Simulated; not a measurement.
# Formation energy of V_Br(1) in Li₆MgBr₈

A Br vacancy (V_Br(1)) in Li₆MgBr₈ (Fm3̄m), in a supercell of 60 atoms, by r²SCAN, at geometries from PBEsol. The number in brackets tells inequivalent sites apart, in the order of the run's input. Formation energies are given with chemical potentials of the pure elements. For Br this is the Br-rich limit, where the defect costs the most; other conditions shift all charge states alike. The solid line is the lowest formation energy, dotted lines continue each charge state, and the slope is the charge.

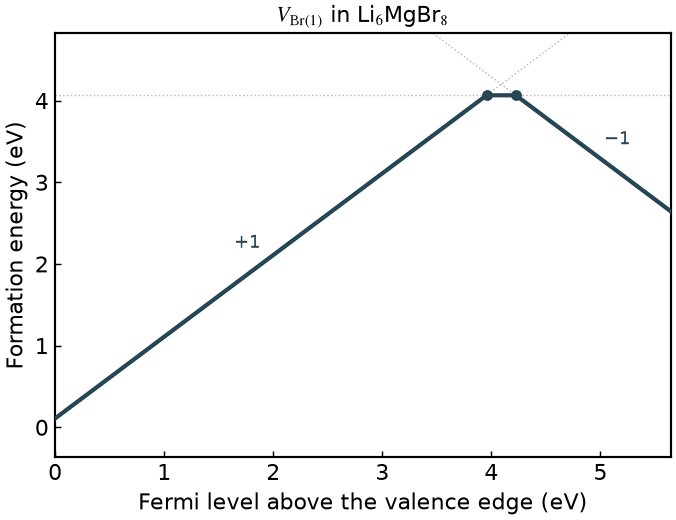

As the Fermi level rises through the gap, the lowest state goes +1 → 0 → −1. The transition levels are ε(+1/0) = 3.96 eV and ε(0/−1) = 4.22 eV above the valence edge.

Charge states from +1 to −1 were run. Charged states carry corrections for the periodic images and the potential's zero, of up to 0.38 eV. The gap is 5.64 eV in r²SCAN, as a rule still less than the measured one. The host's structure is taken as given; whether Li₆MgBr₈ has it at room conditions isn't tested.

Values given without a source come from calculations.

Wall times in the study that this comes from, which may hold more runs than are used here, all on 4 threads of Arm Neoverse V2, shared host:

| run | level | formula | atoms | charge | k-mesh | cutoff | wall time |
| --- | --- | --- | --- | --- | --- | --- | --- |
| SCF | r2SCAN | Li24Mg4Br31 | 59 | -1 | 1×1×1 | 500 eV | 17 s |
| SCF and fields at the nuclei | r2SCAN, spin-polarised | Li24Mg4Br31 | 59 | 0 | 1×1×1 | 500 eV | 63 s |
| SCF | r2SCAN | Li24Mg4Br31 | 59 | +1 | 1×1×1 | 500 eV | 16 s |
| SCF | r2SCAN | Li6MgBr8 | 60 | 0 | 1×1×1 | 500 eV | 18 s |
| place-levels (post-processing) | r2SCAN | Li24Mg4Br31 | 59 | 0 | – | – | 0.27 s |

Each time is that of one step. Some steps read the files of earlier runs, which need not all be listed here.
